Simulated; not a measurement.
# MgS: from ε₂ to the dielectric constant ε∞

Niningerite (MgS), space group Fm3̄m (No. 225), a = 5.203 Å. The program computed the response with PBE, for independent particles, on a mesh of 12 × 12 × 12 k-points, with Gaussian lines of 0.74 eV full width.

All transitions between bands add to the electrons' share of the dielectric constant, ε∞, each weighted by the inverse of its energy.

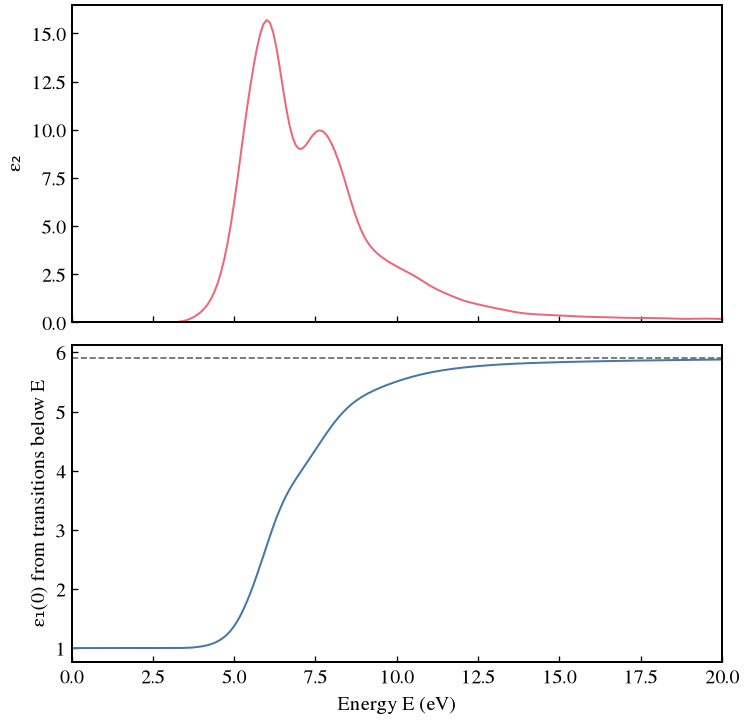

The lower curve adds up the transitions by ε₁(0) = 1 + (2/π) ∫ ε₂(E)/E dE, from zero to the energy on the axis. The dashed line marks where the run's own curve of ε₁ starts, 5.91. Transitions to still higher bands, which that curve lacks, take ε∞ to 5.94. Half of what exceeds 1 is reached at 6.5 eV; transitions above 8 eV add 1.18. The integral ends at 5.88, within one per cent of that line. Weighted with E instead of 1/E, the same integral counts electrons: up to 20 eV it comes to 6.7 electrons for each MgS.

Without local fields ε∞ as a rule comes out larger than with them. Excitons are missing, so measured absorption is stronger near its onset. PBE as a rule gives too small a gap, and with it too large a dielectric constant.

Cost of the run (SCF and optical response, PBE, MgS, 2 atoms, k-mesh 4×4×4, cutoff 420 eV, dense mesh 12×12×12): 1.3 s of wall time on 16 threads of Arm Neoverse V2, shared host.
